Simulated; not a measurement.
## A failed many-body run on BiTeI (P3m1)

A first try at the G0W0 gap of BiTeI (P3m1), what the program said, and an input that works.

Program: an electronic-structure code. Level of theory: G0W0 on LDA, plane waves, PAW; PAW set soft_1. Results are calculated unless marked as measured.

## 1. The starting structure

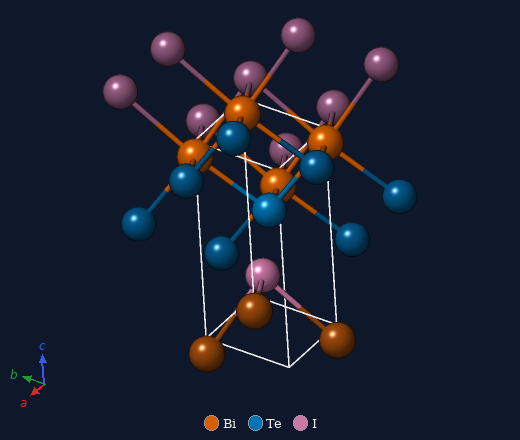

The starting structure, seen from a free direction (bismuth orange, tellurium blue, iodine pink). Some periodic images of atoms are drawn too.

Geometry: measured lattice cell, ions relaxed with LDA; the structure entry is the Materials Project's. The runs that relaxed it are not among those shown. Spin-orbit coupling is left out unless a step names it.

## 2. First try

File input.yaml:

```yaml
crystal:
  lattice:
    - [4.3391, 0.0, 0.0]
    - [-2.16955, 3.757771, 0.0]
    - [0.0, 0.0, 6.854]
  atoms:
    - { symbol: Bi, position: [0.0, 0.0, 0.921036962] }
    - { symbol: Te, position: [0.6666666667, 0.3333333333, 0.6749445751] }
    - { symbol: I, position: [0.3333333333, 0.6666666667, 0.2233184529] }
kpoints:
  mp_grid: { grid: [6, 6, 2] }
hamiltonian:
  xc: lda
  pseudopotentials: { kind: paw, paw: { folder: soft_1 }, xc_functional: pbe }
scf:
  occupations: { method: fixed }
gw:
  n_empty_bands: 4
  ecut_chi: 40
  qp_bands: [v2, c2]
  qp_kpoints: band_edges
  screening: { model: contour_deformation }
```

Launch:

```sh
$ dft run input.yaml --threads 3 --pin off --max-ram 92160MiB --backend cuda --events-out ev --progress --plain --runs-dir out --devices 1 --max-vram 13GiB
```

Numbers of over 12 decimals in the logs are rounded to 6 here.

Output:

```text
GPUs: using 1 of 1 available (devices: 1).
Engine: dft, x86_64-unknown-linux-gnu
Pseudopotentials: kind: paw
Pseudopotential: Bi, paw, valence charge 15, recommended cutoff 420 eV (normal), soft_1/Bi.paw
Pseudopotential: Te, paw, valence charge 16, recommended cutoff 420 eV (normal), soft_1/Te.paw
Pseudopotential: I, paw, valence charge 17, recommended cutoff 420 eV (normal), soft_1/I.paw
Functional definition: SPW92
  exchange = slater_x
  correlation = pw_c
device memory: the entry about to start is reckoned to put 0.9 GiB on a device that reports 57.7 GiB free (of which the cap on the GPU budget leaves the run 13.0 GiB)
GPU FFT provider: cuFFT
GPU libraries: cuBLAS 13.8.2, cuFFT 12.4.0, cuSOLVER 12.3.4
Crystal: 3 atoms, lattice volume = 111.757 Å³
Basis set: ecut = 420 eV, 2213 PW (Γ)
Bands: 29, of which v1, the nominal top of the filled ones, is band 24 counted from 1 (23 counted from 0)
Symmetry: 6 space group operations
Space group: P3m1 (ITA 156), of the structure as read, at distance tolerance 4.8e-5 Å
k-points: 14 of 72 (time reversal used)
Non-local potential: Bi, projectors of the file, l = 0: 2, l = 1: 2, l = 2: 2, l = 3: 1
Non-local potential: Te, projectors of the file, l = 0: 2, l = 1: 2, l = 2: 2, l = 3: 1
Non-local potential: I, projectors of the file, l = 0: 2, l = 1: 2, l = 2: 2, l = 3: 1
PAW form: soft (Blöchl's): semilocal exchange-correlation on the pseudo side does not see the compensation charge
PAW frozen core: Bi, regenerated for the run's functional, and the local potential with it (the file was generated under x = pbe(κ = 0.804, μ = 0.219515), c = pbe(β = 0.066725))
PAW frozen core: Te, regenerated for the run's functional, and the local potential with it (the file was generated under x = pbe(κ = 0.804, μ = 0.219515), c = pbe(β = 0.066725))
PAW frozen core: I, regenerated for the run's functional, and the local potential with it (the file was generated under x = pbe(κ = 0.804, μ = 0.219515), c = pbe(β = 0.066725))
PAW one-centre angular grid: Bi, 590 points (default); XC on 64 Gauss nodes
PAW one-centre angular grid: Te, 590 points (default); XC on 64 Gauss nodes
PAW one-centre angular grid: I, 590 points (default); XC on 64 Gauss nodes
Initial density: superposition of atomic densities (chi_scale 0.1, normalization cell, long waves kept (reshape's long-wave potential 0.16 eV rms))
Initial wavefunctions: pseudopotential atomic-orbital guess
GPU buffer pool allocated for 43200 grid points (all kernels)
GPU transforms: local potential and band sums: pruned to the plane-wave sphere, on 30×30×45
Functional: x = slater, c = lda
SCF iter   1: F=—  HF=-26274.070321 eV  |F-HF|=—  |Δ(HF+E_count)|=         —  Δρ=4.55e-2  dr2=1.19e1  ethr=3.10e-3  ⟨swp⟩=5.0  Hψ=1507  notcnv=0  defer=33
preconditioner: auto → Resta (q_TF=auto, 2.370 Å⁻¹)  ε∞=3.8  [insulator: Δε(μ)=1.020 eV  Ē_g=8.847 eV  n_scr=22 (ndim 8)  ℏωp=14.9 eV  f_vac=0.036  ε∞_Penn≈3.8]
SCF iter   2: F=—  HF=-26272.022107 eV  |F-HF|=—  |Δ(HF+E_count)|=    2.05e0  Δρ=1.10e-2  dr2=1.20e-1  ethr=3.10e-3  ⟨swp⟩=4.4  Hψ=963  notcnv=0  defer=35
SCF iter   3: F=—  HF=-26272.026231 eV  |F-HF|=—  |Δ(HF+E_count)|=   4.12e-3  Δρ=6.34e-3  dr2=3.84e-2  ethr=2.49e-4  ⟨swp⟩=2.3  Hψ=738  notcnv=0  defer=38
SCF iter   4: F=—  HF=-26272.032413 eV  |F-HF|=—  |Δ(HF+E_count)|=   6.18e-3  Δρ=7.62e-4  dr2=7.70e-4  ethr=8.00e-5  ⟨swp⟩=2.2  Hψ=553  notcnv=0  defer=40
SCF iter   5: F=—  HF=-26272.032395 eV  |F-HF|=—  |Δ(HF+E_count)|=   1.83e-5  Δρ=2.13e-4  dr2=1.14e-4  ethr=1.61e-6  ⟨swp⟩=2.3  Hψ=687  notcnv=0  defer=40
SCF iter   6: F=—  HF=-26272.032418 eV  |F-HF|=—  |Δ(HF+E_count)|=   2.36e-5  Δρ=8.33e-5  dr2=2.76e-5  ethr=2.37e-7  ⟨swp⟩=2.1  Hψ=513  notcnv=0  defer=39
SCF iter   7: F=—  HF=-26272.032415 eV  |F-HF|=—  |Δ(HF+E_count)|=   3.28e-6  Δρ=2.42e-5  dr2=1.42e-6  ethr=5.76e-8  ⟨swp⟩=2.0  Hψ=466  notcnv=0  defer=36
[...]
E_local      = -5366.566278  (includes V_loc(G=0)·N_el)
  E_nonlocal   = 605.261892
  E_hartree    = 2381.348343
  E_xc         = -381.082415
  E_vxc        = -346.279277  (∫ρ·V_xc dr)
  E_paw        = -19495.480939  (= ΣΔE_a)
  E_vpaw       = -1023.356887  (= ΣTr[D̂ρ^β])
  E_aug_tail   = -0.002174  (compensation charges beyond the density's cutoff)
  E_ewald      = -4603.092693
  E_core_change = 1.455012  (= ΣΔE_core)
  E_smearing   = -0.000000  (= −TS)
  E_closure    = 0.000000  (closes the sum)
  Σ components = -26272.032416   (vs F -26272.032416, Δ=0.00e0)
--- Band table (eV; the first three rows and the last of 14) ---
  k-point 0: bands = [... 20 lower, 5.7107, 6.1986, 6.1986, 6.2768, 8.6019, 9.1446, 9.1446, 12.9342, ... 1 higher]
  k-point 1: bands = [... 20 lower, 5.6066, 6.4222, 6.4222, 7.0369, 8.1500, 8.8585, 8.8585, 12.4898, ... 1 higher]
  k-point 2: bands = [... 20 lower, 5.1611, 6.3202, 6.3578, 6.8144, 8.6730, 9.3528, 9.3669, 12.4868, ... 1 higher]
  k-point 13: bands = [... 20 lower, 3.3696, 6.0458, 6.2733, 6.6020, 8.9993, 9.4981, 9.9593, 13.6489, ... 1 higher]
--- G₀W₀: contour deformation, 6 samples at zero and on the imaginary axis and 1 off it, 72 q-points, 4 empty bands' worth ---
  eigenvalues of the whole cell's RPA ε∞ on this k-mesh (on a slab, of 1 + 4πα/V) = 8.1843, 13.8179, 13.8179; static W/v taken at q = 0 is 0.094177
  gw.qp_kpoints: band_edges: 10 of 14 stored k-points solved, in 1 pass; an edge of the gap read off the rows below is read off those points alone
    valence top: of the k-points left out ik 8 came nearest to being solved in a further pass, in band 24 (counted from 1, as in the quasiparticle table): it holds the edge there only if its correction is more favourable than any solved in that band by at least 0.525 eV; those differ by 0.476 eV
    conduction bottom: of the k-points left out ik 8 came nearest to being solved in a further pass, in band 25 (counted from 1, as in the quasiparticle table): it holds the edge there only if its correction is more favourable than any solved in that band by at least 1.193 eV; those differ by 0.092 eV
  `?` marks the rows in doubt; gw_qp.tsv's column doubts and the gw_qp event give each row's grounds
    ik  band        ε_KS         Σx   Σc(E_QP)       V_xc       Z   E_QP_lin       E_QP  E_QP is
     0    23      6.1986   -15.9976     2.4102   -14.4373  0.7395     7.0309     7.0484  root
     0    24      6.2768   -15.4070     2.2785   -14.1244  0.7371     7.2495     7.2727  root
     0    25      8.6019    -9.8110    -1.8916   -13.4107  0.7764    10.3840    10.3099  root
     0    26      9.1446   -10.3296    -2.0017   -14.0489  0.7620    10.9532    10.8622  root
     1    23      6.4222   -16.2686     2.3752   -14.7430  0.7456     7.2553     7.2718  root
     1    24      7.0369   -15.1195     1.6773   -14.6499  0.7633     8.2228     8.2447  root
     1    25      8.1500   -10.0289    -1.7171   -13.4855  0.7856     9.9536     9.8895  root
     1    26      8.8585   -10.0693    -1.8401   -13.6141  0.7696    10.6409    10.5632  root
     2    23      6.3578   -16.5916     2.5285   -14.8637  0.7403     7.1426     7.1583  root
     2    24      6.8144   -16.0681     2.2112   -14.8692  0.7503     7.8063     7.8267  root
     2    25      8.6730    -9.6378    -1.9300   -13.3108  0.7781    10.4943    10.4160  root
     2    26      9.3528   -10.1500    -2.1659   -14.0948  0.7642    11.2365    11.1316  root ?
     3    23      6.1622   -16.2886     2.5614   -14.4971  0.7347     6.9165     6.9322  root
     3    24      6.6768   -15.2144     1.9687   -14.3159  0.7523     7.7255     7.7470  root
     3    25      8.9658   -10.4327    -1.9008   -14.1175  0.7741    10.8392    10.7498  root
[...]
4    26      9.5865    -9.9469    -2.1840   -13.8663  0.7596    11.4296    11.3220  root ?
[...]
6    26      9.6078    -9.7537    -2.1769   -13.6599  0.7619    11.4448    11.3372  root ?
[...]
9    26     10.1098   -10.2693    -2.5184   -14.5251  0.7437    11.9764    11.8472  root ?
[...]
11    24      6.3970   -16.1294     2.3835   -14.6346  0.7416     7.2672     7.2858  root
    11    25      9.3055    -9.3265    -2.1285   -13.1841  0.7714    11.1278    11.0346  root
    11    26      9.7466    -9.3833    -2.3489   -13.4971  0.7627    11.6294    11.5116  root ?
    13    23      6.2733   -16.3692     2.6333   -14.5103  0.7324     7.0316     7.0477  root
    13    24      6.6020   -16.3530     2.3281   -14.9575  0.7468     7.5155     7.5346  root
    13    25      8.9993    -8.9079    -2.0646   -12.6878  0.7764    10.7957    10.7145  root
    13    26      9.4981    -9.1231    -2.2858   -13.1968  0.7707    11.3970    11.2860  root ?
[key lines of the parts left out:]
SCF converged after 8 iterations
Free energy (F): -26272.032416 eV
Fermi energy:    7.036900 eV
```

Elapsed: 8.1 s, on 1 × NVIDIA H100 80GB HBM3 (shared by 6 runs) with 3 threads of AMD EPYC 7R13 (Zen 3), shared host; peak memory 1 GiB; 6.3 s of CPU time.

In the SCF lines HF is the Harris–Foulkes energy and dr2 the Hartree energy of the density residual, in eV; the loop may stop once dr2 is under the threshold and the program's other checks hold. Hψ counts applications of the Hamiltonian.

**Diagnosis.**

The run ended normally, though the input holds a fault or crude settings.

The fault: four empty bands in G0W0. The sums over empty states are cut off almost at the gap, so screening and correlation are far from complete.

It printed a gap of 1.64 eV, which is an artefact of the settings.

## 3. A better input

Now the one-shot GW correction: screening in the RPA, then the self-energy of the levels asked for. This step takes PAW set soft_1 files.

Edit input.yaml of step 2 so:

```diff
@@ -17,4 +17,4 @@
 gw:
-  n_empty_bands: 4
-  ecut_chi: 40
+  n_empty_bands: 333
+  ecut_chi: 120
   qp_bands: [v2, c2]
```

Output:

```text
GPUs: using 1 of 1 available (devices: 1).
[...]
GPU FFT provider: cuFFT
GPU libraries: cuBLAS 13.8.2, cuFFT 12.4.0, cuSOLVER 12.3.4
Crystal: 3 atoms, lattice volume = 111.757 Å³
Basis set: ecut = 420 eV, 2213 PW (Γ)
Bands: 29, of which v1, the nominal top of the filled ones, is band 24 counted from 1 (23 counted from 0)
[... 1 set-up line as in the run before ...]
[...]
k-points: 14 of 72 (time reversal used)
[...]
GPU buffer pool allocated for 43200 grid points (all kernels)
[...]
SCF iter   1: F=—  HF=-26274.070321 eV  |F-HF|=—  |Δ(HF+E_count)|=         —  Δρ=4.55e-2  dr2=1.19e1  ethr=3.10e-3  ⟨swp⟩=5.0  Hψ=1507  notcnv=0  defer=33
[...]
SCF iter   8: F=-26272.032416 eV  HF=-26272.032416 eV  |F-HF|=1.61e-8  |Δ(HF+E_count)|=   4.22e-7  Δρ=6.87e-6  dr2=7.71e-8  ethr=2.08e-10  ⟨swp⟩=13.4  Hψ=2306  notcnv=0
SCF 1 converged in 8 iterations: F = -26272.032416 eV  dr2 = 7.71e-8
[...]
0    23      6.1986   -15.9976     1.2537   -14.4373  0.7384     5.8898     5.8919  root
     0    24      6.2768   -15.4070     1.0783   -14.1244  0.7372     6.0715     6.0725  root
     0    25      8.6019    -9.8110    -3.3109   -13.4107  0.7645     8.8920     8.8907  root
     0    26      9.1446   -10.3296    -3.4052   -14.0489  0.7541     9.4607     9.4587  root
     1    23      6.4222   -16.2686     1.2065   -14.7430  0.7422     6.1009     6.1031  root
     1    24      7.0369   -15.1195     0.3236   -14.6499  0.7545     6.8906     6.8909  root
     1    25      8.1500   -10.0289    -3.1474   -13.4855  0.7737     8.4606     8.4592  root
     1    26      8.8585   -10.0693    -3.2400   -13.6141  0.7605     9.1648     9.1633  root
[...]
13    23      6.2733   -16.3692     1.5134   -14.5103  0.7329     5.9248     5.9278  root
    13    24      6.6020   -16.3530     1.1219   -14.9575  0.7436     6.3268     6.3283  root
    13    25      8.9993    -8.9079    -3.4777   -12.6878  0.7639     9.3031     9.3014  root
    13    26      9.4981    -9.1231    -3.7273   -13.1968  0.7581     9.8471     9.8444  root
[key lines of the parts left out:]
SCF converged after 8 iterations
Free energy (F): -26272.032416 eV
Fermi energy:    7.036900 eV
```

The job ended after 26 s (1 × NVIDIA H100 80GB HBM3 (shared by 6 runs) with 3 threads; peak memory 1.5 GiB).

This step gave:

```
bands summed                                 : 357
RPA ε∞ on this mesh (eigenvalues)            : 9.559, 13.93, 13.93
plane waves in the screening matrix          : 313
q-points in the mesh                         : 72
G0W0 gap on the mesh                         : 1.568 eV
k of the valence top                         : 0, 0, -0.5
k of the conduction bottom                   : 0, 0, -0.5
starting gap on the mesh                     : 1.113 eV
Z at the valence top                         : 0.7545
Z at the conduction bottom                   : 0.7737
least direct G0W0 gap on the computed points : 1.568 eV
```

The gap on the mesh goes from 1.11 eV to 1.57 eV, a correction of +0.46 eV. Between the two edge states, bare exchange in place of the xc potential would open the gap by 3.93 eV, and correlation takes back 3.47 eV.

## 4. What came out

```yaml
first_try: converged after 8.1 s
better_run: G0W0 gap on the mesh 1.57 eV (6×6×2 mesh, 333 empty bands, screening to 120 eV, PAW set soft_1 files)
```

The second run differs in: empty bands and screening cutoff (eV). Bands and cutoff are finite, so the gap is not at the basis limit. The miss can reach some tenths of an eV and take either sign; the mesh is an error of its own. The 6×6×2 mesh is coarse for this cell (its supercell is 14 Å along the shortest edge). The RPA ε∞ on it, from the LDA start, is 9.56 and 13.93; such meshes misread the long-range screening, most where the gap is narrow. Where an edge is built on 6p states of lead, bismuth or thallium, scalar-relativistic gaps usually stand too wide, by a few tenths to over one eV. The many-body steps are scalar-relativistic: spin-orbit coupling is not in them.

[Paths, hosts, dates, memory and timing lines, banners, echoed tables and standing remarks are left out of the program output.]

[Logs are printed without paths, hosts, clocks, repeated set-up lines and the standing remarks that a program may print on its own settings, such as how far it seeks lower states.]

[Runs of the session that timed out or met a known fault of the program may be left out.]

[Cells called generated may have been cut or substituted from an entry of the Crystallography Open Database or the Materials Project.]

[Hosts, paths, dates, database ids (printed as entryN), source tags and the programs' standing remarks are cut or masked in the printed files.]
